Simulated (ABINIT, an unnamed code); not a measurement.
# Phonons of BaSi₂ computed with the unnamed code and ABINIT

BaSi₂, trigonal, space group P3̄m1 (No. 164). All runs use PBEsol. The cells differ a little: a = 4.032 Å and c = 5.214 Å (unnamed code) and a = 4.045 Å and c = 5.192 Å (ABINIT).

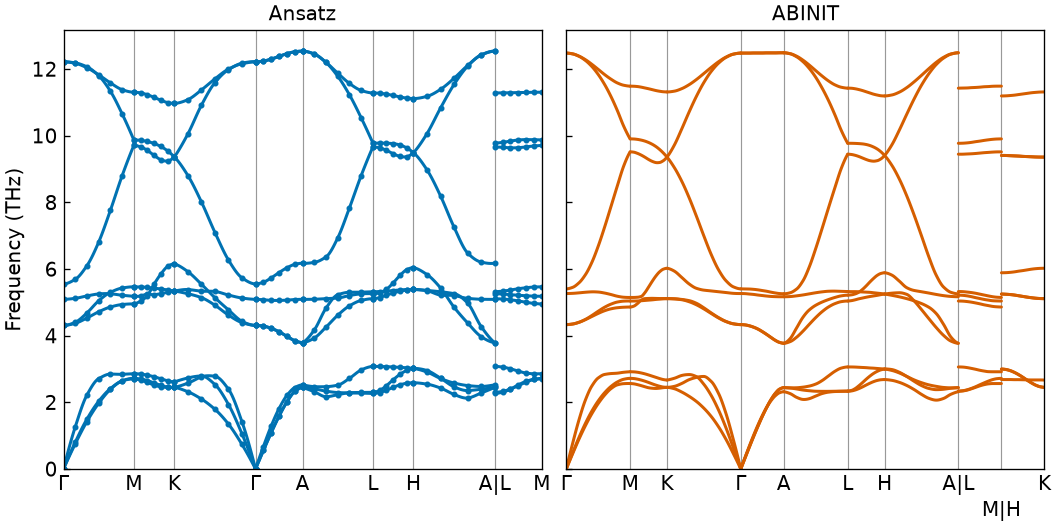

| branch at K | unnamed code (THz) | ABINIT (THz) |
| --- | --- | --- |
| 1 | 2.45 | 2.45 |
| 2 | 2.45 | 2.45 |
| 3 | 2.61 | 2.67 |
| 4 | 5.34 | 5.11 |
| 5 | 5.34 | 5.11 |
| 6 | 6.16 | 6.02 |
| 7 | 9.36 | 9.36 |
| 8 | 9.36 | 9.36 |
| 9 | 10.97 | 11.31 |

At the labelled points that lie on all the meshes, no frequency differs by more than 0.34 THz, or 2.7 % of the highest one. Besides the program, at least the pseudopotentials, the smearing, the cutoffs, the k-point meshes and the mesh or supercell behind the force constants differ between the runs. At points that aren't on all the meshes interpolation adds differences of its own.

Wall times in the study that this comes from, which may hold more runs than are used here (PBEsol, BaSi2, 3 atoms), on shared hosts:

| program | run | k-mesh | cutoff | q-mesh | dense mesh | hardware | wall time |
| --- | --- | --- | --- | --- | --- | --- | --- |
| unnamed code | DFPT phonons and electron-phonon coupling | 9×9×6 | 420 eV | 3×3×3 | 18×18×12 | 1 × NVIDIA GB200 (shared by up to 2 runs) with 16 threads of Arm Neoverse V2 | 59 s |

Each time is that of one step. Some steps read the files of earlier runs, which need not all be listed here.
